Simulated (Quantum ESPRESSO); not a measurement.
Consider LiTiO2 (I4_1/amd).

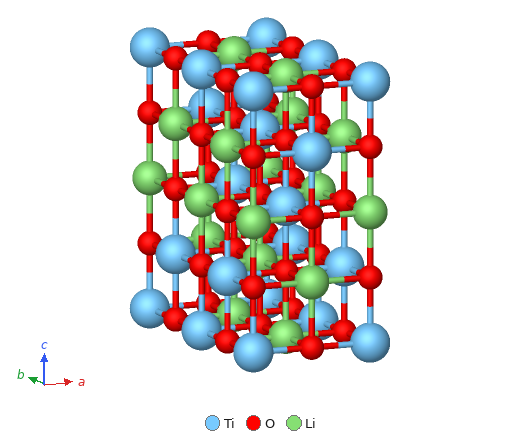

The structure (titanium blue, oxygen red, lithium green). 1×2×1 conventional cells are drawn. Some periodic images of atoms are drawn too.

```
CELL_PARAMETERS angstrom
-2.02304 2.02304 4.20768
2.02304 -2.02304 4.20768
2.02304 2.02304 -4.20768
ATOMIC_POSITIONS crystal
Ti 0.75000 0.25000 0.50000
Ti 0.00000 0.00000 0.00000
O 0.75018 0.75018 0.00000
O 0.99982 0.49982 0.50000
O 0.50018 0.00018 0.50000
O 0.24982 0.24982 0.00000
Li 0.25000 0.75000 0.50000
Li 0.50000 0.50000 0.00000
```

Absorber: atom 1, with 4 O at 2.02 Å and 2 O at 2.10 Å (distorted octahedral, site symmetry -4m2). Method: Quantum ESPRESSO XSpectra, PBEsol + U (Ti 2 eV), excited-electron core hole (neutral cell), 16-atom cell with 5.1 Å between holes, 5×5×4 k points, dipole transitions, Lorentzian half width 0.47 eV up to 4 eV, rising linearly to 4 eV at 25 eV.

What does the Ti K edge look like?

Main maxima up to 30 eV above the zero (height): 17.2 eV (2.19). A K edge sees empty p states. The first eV above the zero hold little dipole weight, as the lowest empty bands are of d character; the main edge, of 4p character, rises through 0.6 near 7 eV above the zero. The total-energy difference is 4979.34 eV. One term is added: -22.82 eV, since the hole is spin-paired here and a spin-polarised one costs that much less in the free atom (computed apart). The photon energy is then 4956.52 eV. The tabulated edge of the element is 4966 eV. The functional leaves an error in such absolute values: in the free atom PBEsol prices this hole 6.2 eV below PBE (computed apart), and PBE is itself good to a few eV.

The Ti K spectrum (energy from the energy zero of the input (xe0, at the border of filled and empty states); intensity scaled to a mean of 1 over the first 20 eV; the points at xe0, where the cut of filled states can leave a spike, are interpolated; polarised curves are means over the symmetry-equivalent atoms):

```
E (eV)  isotropic  ε ⊥ c  ε ∥ c
  -2.0       0.02   0.02   0.02
  -0.5       0.03   0.03   0.03
   1.0       0.06   0.07   0.06
   2.5       0.13   0.17   0.07
   4.0       0.23   0.29   0.11
   5.5       0.35   0.33   0.39
   7.0       0.65   0.56   0.84
   8.5       0.73   0.63   0.92
  10.0       0.83   0.77   0.95
  11.5       0.99   0.92   1.14
  13.0       1.26   1.12   1.56
  14.5       1.65   1.56   1.83
  16.0       2.05   2.11   1.92
  17.5       2.18   2.26   2.02
  19.0       1.97   1.99   1.92
  20.5       1.71   1.72   1.69
  22.0       1.52   1.54   1.49
  23.5       1.40   1.43   1.34
  25.0       1.31   1.35   1.24
  26.5       1.27   1.31   1.20
  28.0       1.28   1.31   1.20
  29.5       1.32   1.36   1.23
  31.0       1.35   1.41   1.24
```

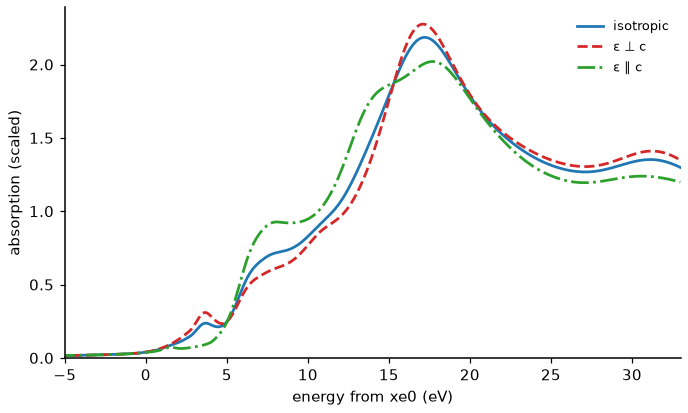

The Ti K edge.

The unit cell's mesh shows no gap over 0.35 eV. That is right for a metallic compound; for a small-gap or correlated insulator it would be the fault of the functional or of the assumed magnetic order, and the hole would be screened too well. Quadrupole 1s→3d transitions, which feed the pre-edge, are not in the dipole spectrum. The holes are only 5.1 Å apart, so the shape is probably not converged with cell size; no larger cell was run here. The structure is a computed Materials Project entry and may be a hypothetical form.

Wall times in the study that this comes from, which may hold more runs than are used here (PBEsol+U, LiTiO2, cutoff 50 Ry), on shared hosts:

| program | run | atoms | k-mesh | core hole | hardware | wall time |
| --- | --- | --- | --- | --- | --- | --- |
| Quantum ESPRESSO's pw.x | SCF | 8 | 9×9×9 | – | 4 MPI ranks of Intel Xeon Platinum 8375C at 2.90GHz (Ice Lake) | 5.1 min |
| Quantum ESPRESSO's pw.x | SCF | 16 | 5×5×5 | XCH | 4 MPI ranks of Intel Xeon Platinum 8375C at 2.90GHz (Ice Lake) | 2.3 min |
| Quantum ESPRESSO's xspectra.x | a stored spectrum broadened anew | 16 | 5×5×4 | XCH | 1 thread of Intel Xeon Platinum 8375C at 2.90GHz (Ice Lake) | 4 s |

Each time is that of one step. Some steps read the files of earlier runs, which need not all be listed here.

[Banner, clock and machine lines of the logs are left out without a mark of their own.]

[Logs are printed without paths, hosts, clocks, repeated set-up lines and the standing remarks that a program may print on its own settings, such as how far it seeks lower states.]

[Hosts, paths, dates, database ids (printed as entryN), source tags and the programs' standing remarks are cut or masked in the printed files.]

[Lists of maxima count a maximum above −3 eV only where it reaches 4 % of the highest in the window and stands out from its surroundings by 2 % of it (1.5 % where it reaches 55 %); shoulders and weaker maxima are passed over, and of the rest the first, up to two pre-edge ones and the few strongest are named.]

[This study's Quantum ESPRESSO runs used version 7.5.]
